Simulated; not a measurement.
# Muon sites in MgSe

Aim: the sites at which an implanted muon comes to rest in MgSe, and what a muon-spin experiment would see there. The muon is a hydrogen atom in the runs.

Calculated with an electronic-structure code; DFT, PBE, plane-wave PAW, PAW set soft_1, spin-polarised where the cell is neutral, scalar-relativistic.

The database entry behind the starting cell differs from later determinations by our own check (0.1 to 0.3 % short, probably kX units), so it need not match the best structure at ambient conditions.

### Step 1. Set-up

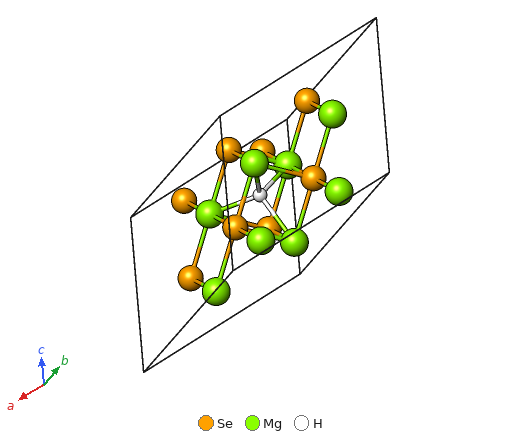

The starting structure, seen from a free direction (selenium orange, magnesium green, hydrogen white).

The cell holds 17 atoms: 8 Se, 8 Mg and 1 H. Its edges and angles: a = 7.709 Å, b = 7.709 Å, c = 7.709 Å, α = 90.0°, β = 120.0°, γ = 120.0°. It derives from MgSe. Nearest the centre at fractional (0.265, 0.134, 0.386): H17 at 0.00 Å, Se3 at 2.29 Å, Mg9 at 2.30 Å, Mg13 at 2.33 Å, Se4 at 2.34 Å, Mg15 at 2.39 Å, Se2 at 2.40 Å, Se6 at 2.42 Å. The cell carries charge +1.

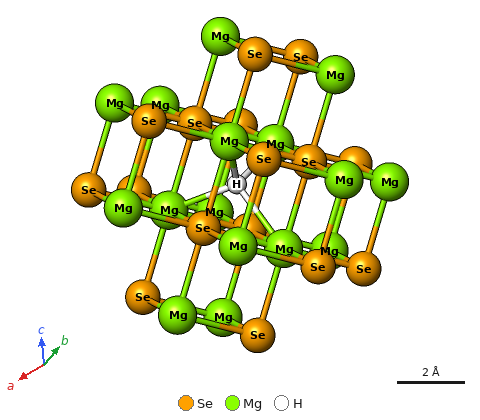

The atoms within 5 Å of the centre.

### Step 2. Start at (0.265, 0.134, 0.386), cell charge +1

The muon is put into a void, 2.29 Å from the nearest atom. The cell has one electron fewer, as for a bare positive muon.

Input file input.yaml:

```yaml
crystal:
  lattice:
    - [0.0, 5.451, -5.451]
    - [5.451, -5.451, 0.0]
    - [-5.451, -5.451, 0.0]
  atoms:
    - { symbol: Se, position: [0.0, 0.25, 0.75] }
    - { symbol: Se, position: [0.0, 0.25, 0.25] }
    - { symbol: Se, position: [0.5, 0.25, 0.75] }
    - { symbol: Se, position: [0.5, 0.25, 0.25] }
    - { symbol: Se, position: [0.0, 0.75, 0.75] }
    - { symbol: Se, position: [0.0, 0.75, 0.25] }
    - { symbol: Se, position: [0.5, 0.75, 0.75] }
    - { symbol: Se, position: [0.5, 0.75, 0.25] }
    - { symbol: Mg, position: [0.5, 0.5, 0.5] }
    - { symbol: Mg, position: [0.5, 0.5, 0.0] }
    - { symbol: Mg, position: [0.0, 0.5, 0.5] }
    - { symbol: Mg, position: [0.0, 0.5, 0.0] }
    - { symbol: Mg, position: [0.5, 0.0, 0.5] }
    - { symbol: Mg, position: [0.5, 0.0, 0.0] }
    - { symbol: Mg, position: [0.0, 0.0, 0.5] }
    - { symbol: Mg, position: [0.0, 0.0, 0.0] }
    - { symbol: H, position: [0.26454, 0.1341, 0.3858] }
total_charge: 1
kpoints:
  mp_grid: { grid: [2, 2, 2] }
scf:
  lower_state_search: "off"
  occupations: { method: fermi_dirac, width: 0.02 }
hamiltonian:
  xc: pbe
  pseudopotentials: { kind: paw, paw: { folder: soft_1 } }
output:
  forces: true
# [... lines on directions and stored grids left out ...]
relax:
  f_tol: 0.03
  max_steps: 35
```

Launch:

```
$ dft run input.yaml --threads 4 --pin off --max-ram 8192MiB --backend cpu --events-out ev --progress --plain --runs-dir out
```

Numbers of over 12 decimals in the logs are rounded to 6 here.

The program printed:

```text
Engine: dft, aarch64-unknown-linux-gnu
Pseudopotentials: kind: paw
Pseudopotential: Se, paw, valence charge 16, recommended cutoff 420 eV (normal), soft_1/Se.paw
Pseudopotential: Mg, paw, valence charge 10, recommended cutoff 420 eV (normal), soft_1/Mg.paw
Pseudopotential: H, paw, valence charge 1, recommended cutoff 420 eV (normal), soft_1/H.paw
Functional definition: PBE
  parameter kappa = 0.804
  parameter beta = 0.066725
  exchange = pbe_x(kappa = kappa, mu = beta*pi^2/3)
  correlation = pbe_c(beta = beta)
Crystal: 17 atoms, lattice volume = 323.935 Å³
Basis set: ecut = 420 eV, 6303 PW (Γ), exchange–correlation on 108×108×108 points (8 copies of the dense FFT grid, shifted against one another)
Bands: 125, of which v1, the nominal top of the filled ones, is band 104 counted from 1 (103 counted from 0)
Symmetry: 1 space group operations
Space group: P1 (ITA 1), of the structure as read, at distance tolerance 6.9e-5 Å
k-points: 8
Non-local potential: Se, projectors of the file, l = 0: 2, l = 1: 2, l = 2: 3, l = 3: 1
Non-local potential: Mg, projectors of the file, l = 0: 3, l = 1: 2, l = 2: 1
Non-local potential: H, projectors of the file, l = 0: 2, l = 1: 1
PAW form: soft (Blöchl's): semilocal exchange-correlation on the pseudo side does not see the compensation charge
PAW one-centre angular grid: Se, 590 points (default); XC on 64 Gauss nodes
PAW one-centre angular grid: Mg, 110 points (default); XC on 64 Gauss nodes
PAW one-centre angular grid: H, 110 points (default); XC on 64 Gauss nodes
Initial density: superposition of atomic densities (chi_scale 0.1, normalization cell, long waves kept (reshape's long-wave potential 0.00 eV rms))
Initial wavefunctions: pseudopotential atomic-orbital guess
Functional: x = pbe(κ = 0.804, μ = 0.219515), c = pbe(β = 0.066725)
SCF iter   1: F=—  HF=-59184.976347 eV  |F-HF|=—  |Δ(HF+E_count)|=         —  Δρ=5.00e-2  dr2=4.42e0  ethr=3.10e-3  ⟨swp⟩=5.9  Hψ=3833  notcnv=0  defer=29
preconditioner: auto → Resta (q_TF=auto, 2.534 Å⁻¹)  ε∞=3.7  [insulator: Δε(μ)=0.907 eV  Ē_g=9.983 eV  σ=0.020 eV  W_gap=0.64  n_scr=88 (ndim 8)  ℏωp=16.5 eV  f_vac=0.000  D(μ)=8.31/eV (n_scr^D=58)  ε∞_Penn≈3.7]
SCF iter   2: F=—  HF=-59184.090468 eV  |F-HF|=—  |Δ(HF+E_count)|=   8.86e-1  Δρ=2.45e-2  dr2=1.19e0  ethr=2.12e-3  ⟨swp⟩=2.0  Hψ=1656  notcnv=0  defer=112
SCF iter   3: F=—  HF=-59184.125472 eV  |F-HF|=—  |Δ(HF+E_count)|=   3.50e-2  Δρ=4.35e-3  dr2=5.46e-2  ethr=5.73e-4  ⟨swp⟩=2.5  Hψ=1400  notcnv=0  defer=112
SCF iter   4: F=—  HF=-59184.145251 eV  |F-HF|=—  |Δ(HF+E_count)|=   1.98e-2  Δρ=9.44e-4  dr2=3.37e-3  ethr=2.63e-5  ⟨swp⟩=2.5  Hψ=1719  notcnv=0  defer=112
[...]
relax step  10: F+E_penalty+E_count = -59185.24622183 eV  Δ(F+E_penalty+E_count) = -6.730e-3 eV  max|allowed force component| = 1.060e-1 eV/Å  Δτ_max = 0.1904 Å  (7 SCF iters, accepted)
[...]
relax step  12: F+E_penalty+E_count = -59185.25050939 eV  Δ(F+E_penalty+E_count) = -7.574e-4 eV  max|allowed force component| = 3.522e-3 eV/Å  Δτ_max = 0.0076 Å  (6 SCF iters, accepted)
NSCF: frozen V_eff on 8 k-points
[...]
SCF converged after 6 iterations
Free energy (F): -59185.250509 eV
Harris-Foulkes:  -59185.250509 eV  (|F-HF|=1.30e-9)
Internal energy: -59185.250509 eV  (E = F + TS)
E sigma→0 (E₀):  -59185.250509 eV
Fermi energy:    8.322468 eV
[...]
--- Forces (eV/Å), atoms counted from 1 ---
  atom   1  Se    -0.00259968     0.00031210    -0.00021954
  atom   2  Se    -0.00120100    -0.00181458     0.00022428
  atom   3  Se     0.00175293     0.00196846    -0.00195348
  atom   4  Se    -0.00023676    -0.00021290    -0.00014931
  atom   5  Se     0.00044646    -0.00260006    -0.00034453
  atom   6  Se    -0.00182548    -0.00132088     0.00013359
  atom   7  Se     0.00259803     0.00251323    -0.00035191
  atom   8  Se    -0.00037673    -0.00037651    -0.00012004
[...]
atom  14  Mg    -0.00352204     0.00078573    -0.00011940
  atom  15  Mg     0.00277582     0.00291638     0.00155341
  atom  16  Mg    -0.00042770    -0.00033446     0.00244529
  atom  17  H      0.00092161     0.00052963     0.00059089
  max |Σ_I F_I| component: 9.64e-6 eV/Å
--- Band table (eV; the first three rows and the last of 8) ---
  k-point 0: bands = [... 100 lower, 7.2189, 7.4898, 7.5683, 7.5790, 9.0566, 9.2477, 9.5484, 10.0613, ... 17 higher]
  k-point 1: bands = [... 100 lower, 7.1327, 7.2568, 7.2763, 7.3170, 10.9239, 11.0900, 11.1026, 11.1575, ... 17 higher]
  k-point 2: bands = [... 100 lower, 7.1823, 7.2583, 7.2612, 7.2737, 9.4970, 10.7710, 11.0869, 11.0962, ... 17 higher]
  k-point 7: bands = [... 100 lower, 6.7023, 6.8757, 6.9758, 7.0848, 11.4549, 11.4922, 11.8335, 12.1523, ... 17 higher]
--- Relaxed structure (12 steps of the walk, 12 accepted, 0 SCFs on fresh bases) ---
  F+E_penalty+E_count = -59185.25050939 eV   max|allowed force component| = 3.522e-3 eV/Å
  atoms:
    - { symbol: Se, position: [-0.00989919, 0.241782, 0.743784] }
    - { symbol: Se, position: [-0.017778, 0.244644, 0.239812] }
    - { symbol: Se, position: [0.485935, 0.243081, 0.729988] }
    - { symbol: Se, position: [0.486173, 0.243193, 0.251206] }
    - { symbol: Se, position: [-0.00991001, 0.748525, 0.743780] }
    - { symbol: Se, position: [-0.017786, 0.737786, 0.239806] }
    - { symbol: Se, position: [0.486173, 0.743197, 0.745258] }
    - { symbol: Se, position: [0.486121, 0.743173, 0.234900] }
    - { symbol: Mg, position: [0.486198, 0.520808, 0.485779] }
    - { symbol: Mg, position: [0.486203, 0.502184, -0.00408885] }
    - { symbol: Mg, position: [-0.014425, 0.492895, 0.494644] }
    - { symbol: Mg, position: [-0.00783931, 0.496187, -0.0076249] }
    - { symbol: Mg, position: [0.486201, -0.034396, 0.485779] }
    - { symbol: Mg, position: [0.486204, -0.015749, -0.00409863] }
    - { symbol: Mg, position: [-0.020029, -0.00990593, 0.486314] }
    - { symbol: Mg, position: [-0.013188, -0.0064862, -0.00477945] }
    - { symbol: H, position: [0.486185, 0.243183, 0.525341] }
```

It took 58 s on 4 threads of Arm Neoverse V1, shared host; peak memory 1.1 GiB.

The steps of the relaxation:

| step | energy less that of the first step (eV) | largest force component (eV/Å) |
| --- | --- | --- |
| 1 | 0.0000 | 0.3498 |
| 2 | -0.1552 | 0.6780 |
| 3 | -0.4047 | 0.9818 |
| 4 | -0.7423 | 0.7988 |
| 5 | -0.9120 | 1.1123 |
| 6 | -1.0344 | 0.1677 |
| 7 | -1.0531 | 0.1307 |
| 8 | -1.0771 | 0.0655 |
| 9 | -1.0940 | 0.0556 |
| 10 | -1.1007 | 0.1060 |
| 11 | -1.1042 | 0.0541 |
| 12 | -1.1050 | 0.0035 |

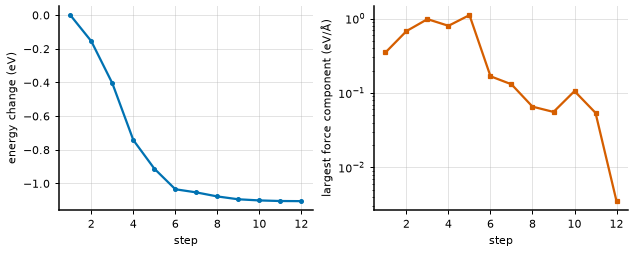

Energy and largest force along the relaxation.

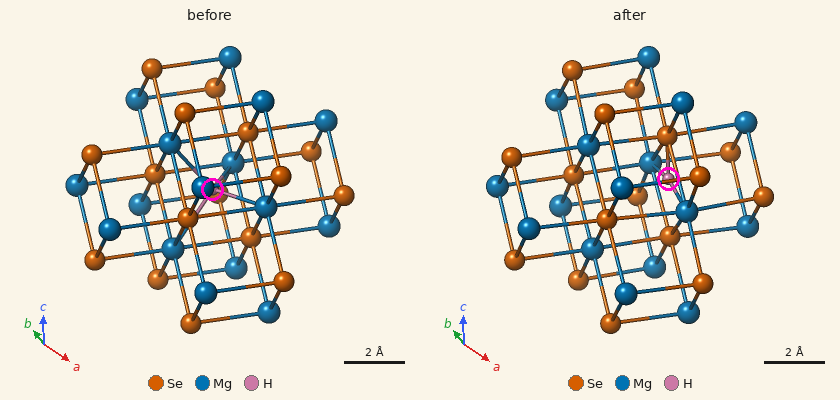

Before and after: the atoms that start within 5 Å of the centre. H17, which moves most, is ringed if it is among them.

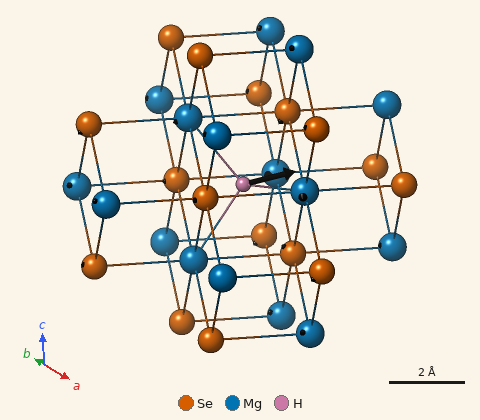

Displacements in the relaxation near the centre, scaled; the longest in the cell stands for 1.23 Å.

The atoms that moved most (Å):

| atom | dx | dy | dz | length |
| --- | --- | --- | --- | --- |
| H17 | -0.166 | -0.147 | -1.208 | 1.228 |
| Mg9 | 0.191 | -0.111 | 0.075 | 0.233 |
| Mg13 | -0.110 | 0.190 | 0.075 | 0.232 |
| Se3 | 0.071 | 0.070 | 0.077 | 0.126 |
| Mg15 | 0.021 | 0.019 | 0.109 | 0.113 |
| Mg10 | 0.034 | -0.065 | 0.075 | 0.105 |
| Mg14 | -0.064 | 0.033 | 0.075 | 0.104 |
| Se2 | 0.026 | -0.012 | 0.097 | 0.101 |

Final coordinates:

```
Se Mg H
1.0
     0.00000    5.45100   -5.45100
     5.45100   -5.45100    0.00000
    -5.45100   -5.45100    0.00000
Se Mg H
8 8 1
Direct
  0.99010 0.24178 0.74378
  0.98222 0.24464 0.23981
  0.48594 0.24308 0.72999
  0.48617 0.24319 0.25121
  0.99009 0.74852 0.74378
  0.98221 0.73779 0.23981
  0.48617 0.74320 0.74526
  0.48612 0.74317 0.23490
  0.48620 0.52081 0.48578
  0.48620 0.50218 0.99591
  0.98558 0.49289 0.49464
  0.99216 0.49619 0.99238
  0.48620 0.96560 0.48578
  0.48620 0.98425 0.99590
  0.97997 0.99009 0.48631
  0.98681 0.99351 0.99522
  0.48618 0.24318 0.52534
```

Nearest to the muon at the end: Se 1.58 Å, Se 2.11 Å, Mg 2.16 Å, Mg 2.16 Å, Mg 3.21 Å, Mg 3.22 Å. The second moment of the nuclear dipoles gives a zero-field width Δ of 0.031 μs⁻¹, carried by rare isotopes, so the decay isn't the Gaussian Kubo-Toyabe form.

### Step 3. Start at (0.265, 0.134, 0.386), neutral cell

The muon is put into a void, 2.29 Å from the nearest atom. The cell keeps the electron, as for muonium.

Changes to input.yaml since step 2:

```diff
@@ -22,4 +22,5 @@
     - { symbol: Mg, position: [0.0, 0.0, 0.0] }
-    - { symbol: H, position: [0.26454, 0.1341, 0.3858] }
-total_charge: 1
+    - { symbol: H, position: [0.26454, 0.1341, 0.3858], spin: 0.8 }
+magnetization:
+  spin_polarized: true
 kpoints:
```

The program printed:

```text
[...]
Crystal: 17 atoms, lattice volume = 323.935 Å³
Basis set: ecut = 420 eV, 6303 PW (Γ), exchange–correlation on 108×108×108 points (8 copies of the dense FFT grid, shifted against one another)
Bands: 126, of which v1, the nominal top of the filled ones, is band 105 counted from 1 (104 counted from 0)
Symmetry: 1 space group operations
[...]
k-points: 8
[...]
Starting moments: Σ|m| = 0.8 μB on 1 of 17 sites
[...]
SCF iter   1: F=—  HF=-59176.563718 eV  |F-HF|=—  |Δ(HF+E_count)|=         —  Δρ=2.38e-2 (↑2.30e-2 ↓2.38e-2)  dr2=4.33e0  dr2_m=2.33e-2  M=0.750 μB ∫|m|=0.758 μB  β_m=0.30  ethr=2.07e-3  ⟨swp⟩=1.7  Hψ=11043  notcnv=0
[...]
spin=Collinear: Resta preconditioning applied to the charge; magnetization (m = ρ↑ − ρ↓) channel mixes plain (no charge-response kernel on spin).
[...]
atoms:
    - { symbol: Se, position: [-0.025191, 0.245234, 0.737548] }
    - { symbol: Se, position: [-0.00252937, 0.241159, 0.248870] }
    - { symbol: Se, position: [0.485505, 0.242823, 0.781430] }
    - { symbol: Se, position: [0.485932, 0.243097, 0.204009] }
    - { symbol: Se, position: [-0.025124, 0.729849, 0.737592] }
    - { symbol: Se, position: [-0.00246657, 0.756531, 0.248886] }
    - { symbol: Se, position: [0.486259, 0.743197, 0.738247] }
    - { symbol: Se, position: [0.486131, 0.743125, 0.249065] }
    - { symbol: Mg, position: [0.486234, 0.489455, 0.493945] }
    - { symbol: Mg, position: [0.486401, 0.511737, -0.00645446] }
    - { symbol: Mg, position: [-0.019001, 0.490517, 0.483980] }
    - { symbol: Mg, position: [-0.018932, 0.490546, -0.00245872] }
    - { symbol: Mg, position: [0.486431, -0.00263162, 0.493999] }
    - { symbol: Mg, position: [0.486934, -0.025110, -0.00614271] }
    - { symbol: Mg, position: [-0.00941953, -0.00453191, 0.502761] }
    - { symbol: Mg, position: [-0.00857632, -0.00410532, -0.011353] }
    - { symbol: H, position: [0.485954, 0.243209, 0.491878] }
[key lines of the parts left out:]
SCF converged after 8 iterations
Magnetization: 0.0000 μB (104.5000 up, 104.5000 down)
Free energy (F): -59176.404727 eV
Fermi energy:    8.768785 eV
```

It took 4.8 min on 4 threads; peak memory 1.4 GiB.

Relaxation path:

| step | energy less that of the first step (eV) | largest force component (eV/Å) |
| --- | --- | --- |
| 1 | 0.0000 | 0.2541 |
| 2 | -0.0512 | 0.1181 |
| 3 | -0.0607 | 0.0250 |
| 4 | -0.0618 | 0.0099 |
| 5 | -0.0622 | 0.0049 |
| 6 | -0.0622 | 0.0041 |
| 7 | -0.0622 | 0.0025 |
| 8 | -0.0625 | 0.0177 |
| 9 | -0.1285 | 0.3479 |
| 10 | -0.2665 | 0.6478 |
| 11 | -0.4321 | 0.5451 |
| 12 | -0.5613 | 0.3994 |
| 13 | -0.6331 | 0.2230 |
| 14 | -0.6738 | 0.0649 |
| 15 | -0.6790 | 0.0178 |

The atoms that moved most (Å):

| atom | dx | dy | dz | length |
| --- | --- | --- | --- | --- |
| H17 | 0.017 | 0.034 | -1.207 | 1.208 |
| Se4 | 0.213 | 0.212 | 0.077 | 0.310 |
| Se3 | -0.210 | -0.211 | 0.079 | 0.308 |
| Mg10 | 0.099 | -0.103 | 0.074 | 0.161 |
| Mg14 | -0.103 | 0.099 | 0.071 | 0.160 |
| Se1 | 0.042 | -0.043 | 0.137 | 0.150 |
| Se5 | -0.042 | 0.041 | 0.137 | 0.149 |
| Mg12 | -0.038 | -0.038 | 0.103 | 0.116 |

Final coordinates:

```
Se Mg H
1.0
     0.00000    5.45100   -5.45100
     5.45100   -5.45100    0.00000
    -5.45100   -5.45100    0.00000
Se Mg H
8 8 1
Direct
  0.97481 0.24523 0.73755
  0.99747 0.24116 0.24887
  0.48550 0.24282 0.78143
  0.48593 0.24310 0.20401
  0.97488 0.72985 0.73759
  0.99753 0.75653 0.24889
  0.48626 0.74320 0.73825
  0.48613 0.74312 0.24907
  0.48623 0.48945 0.49395
  0.48640 0.51174 0.99355
  0.98100 0.49052 0.48398
  0.98107 0.49055 0.99754
  0.48643 0.99737 0.49400
  0.48693 0.97489 0.99386
  0.99058 0.99547 0.50276
  0.99142 0.99589 0.98865
  0.48595 0.24321 0.49188
```

Nearest to the muon at the end: Mg 1.90 Å, Mg 1.90 Å, Se 2.22 Å, Se 2.23 Å, Se 3.25 Å, Se 3.25 Å. The cell's moment is 0.00 μB: the start moment was lost and the run ended unpolarised, so it gives no muonium coupling; whether a polarised solution lies lower at this site wasn't tested.

### Step 4. Start at (-0.219, 0.175, 0.525), cell charge +1

The muon is put 1.51 Å from its nearest atom, a rough guess at a bonding site. The cell has one electron fewer, as for a bare positive muon.

Changes to input.yaml since step 3:

```diff
@@ -22,5 +22,4 @@
     - { symbol: Mg, position: [0.0, 0.0, 0.0] }
-    - { symbol: H, position: [0.26454, 0.1341, 0.3858], spin: 0.8 }
-magnetization:
-  spin_polarized: true
+    - { symbol: H, position: [-0.21877, 0.17494, 0.52481] }
+total_charge: 1
 kpoints:
@@ -35,3 +34,2 @@
   forces: true
-# [... lines on directions and stored grids left out ...]
 relax:
```

The program printed:

```text
[...]
Crystal: 17 atoms, lattice volume = 323.935 Å³
Basis set: ecut = 420 eV, 6303 PW (Γ), exchange–correlation on 108×108×108 points (8 copies of the dense FFT grid, shifted against one another)
Bands: 125, of which v1, the nominal top of the filled ones, is band 104 counted from 1 (103 counted from 0)
Symmetry: 1 space group operations
[...]
k-points: 8
[...]
SCF iter   1: F=—  HF=-59185.806125 eV  |F-HF|=—  |Δ(HF+E_count)|=         —  Δρ=5.18e-2  dr2=5.53e0  ethr=3.10e-3  ⟨swp⟩=6.0  Hψ=3874  notcnv=0  defer=26
[...]
SCF iter   7: F=-59184.599722 eV  HF=-59184.599721 eV  |F-HF|=1.87e-7  |Δ(HF+E_count)|=   3.90e-5  Δρ=2.08e-5  dr2=1.49e-6  ethr=1.08e-8  ⟨swp⟩=4.1  Hψ=3542  notcnv=0
SCF 1 converged in 7 iterations: F = -59184.599722 eV  dr2 = 1.49e-6
[...]
F+E_penalty+E_count = -59185.25031760 eV   max|allowed force component| = 1.047e-2 eV/Å
  atoms:
    - { symbol: Se, position: [-0.010345, 0.245611, 0.739310] }
    - { symbol: Se, position: [0.00363327, 0.246930, 0.248395] }
    - { symbol: Se, position: [0.497376, 0.244293, 0.751903] }
    - { symbol: Se, position: [0.508734, 0.245613, 0.258345] }
    - { symbol: Se, position: [0.00359334, 0.750512, 0.751926] }
    - { symbol: Se, position: [-0.00667706, 0.745531, 0.242967] }
    - { symbol: Se, position: [0.503203, 0.745704, 0.752809] }
    - { symbol: Se, position: [0.497350, 0.740661, 0.248327] }
    - { symbol: Mg, position: [0.503143, 0.495310, 0.502498] }
    - { symbol: Mg, position: [0.513557, 0.505102, 0.00363243] }
    - { symbol: Mg, position: [0.021099, 0.522927, 0.493622] }
    - { symbol: Mg, position: [-0.00174899, 0.498633, 0.000994756] }
    - { symbol: Mg, position: [0.466603, -0.031522, 0.493511] }
    - { symbol: Mg, position: [0.503249, -0.00406176, 0.00320105] }
    - { symbol: Mg, position: [-0.00171028, -0.00756087, 0.494818] }
    - { symbol: Mg, position: [-0.00537458, -0.013940, 0.00377703] }
    - { symbol: H, position: [-0.214454, 0.245199, 0.534774] }
[key lines of the parts left out:]
SCF converged after 6 iterations
Free energy (F): -59185.250318 eV
Fermi energy:    8.319656 eV
```

It took 30 s on 4 threads; peak memory 1.1 GiB; 1.9 min of CPU time.

Relaxation path:

| step | energy less that of the first step (eV) | largest force component (eV/Å) |
| --- | --- | --- |
| 1 | 0.0000 | 2.2244 |
| 2 | -0.4587 | 0.6561 |
| 3 | -0.6005 | 0.1619 |
| 4 | -0.6233 | 0.3270 |
| 5 | -0.6416 | 0.1396 |
| 6 | -0.6453 | 0.0431 |
| 7 | -0.6474 | 0.0401 |
| 8 | -0.6506 | 0.0105 |

The atoms that moved most (Å):

| atom | dx | dy | dz | length |
| --- | --- | --- | --- | --- |
| H17 | 0.329 | -0.414 | -0.024 | 0.529 |
| Mg13 | -0.136 | 0.025 | 0.182 | 0.229 |
| Mg11 | 0.160 | 0.025 | -0.115 | 0.198 |
| Mg16 | -0.097 | 0.026 | 0.029 | 0.104 |
| Se4 | -0.069 | 0.026 | -0.048 | 0.088 |
| Mg10 | 0.008 | 0.026 | -0.074 | 0.079 |
| Se1 | 0.034 | 0.026 | 0.056 | 0.071 |
| Se8 | -0.042 | 0.046 | 0.014 | 0.064 |

Nearest to the muon at the end: Se 1.57 Å, Se 2.13 Å, Mg 2.16 Å, Mg 2.16 Å, Mg 3.21 Å, Mg 3.21 Å. The second moment of the nuclear dipoles gives a zero-field width Δ of 0.031 μs⁻¹, carried by rare isotopes, so the decay isn't the Gaussian Kubo-Toyabe form.

(Continued in part 2 of 2.)

[Logs are printed without paths, hosts, clocks, repeated set-up lines and the standing remarks that a program may print on its own settings, such as how far it seeks lower states.]

[Hosts, paths, dates, database ids (printed as entryN), source tags and the programs' standing remarks are cut or masked in the printed files.]
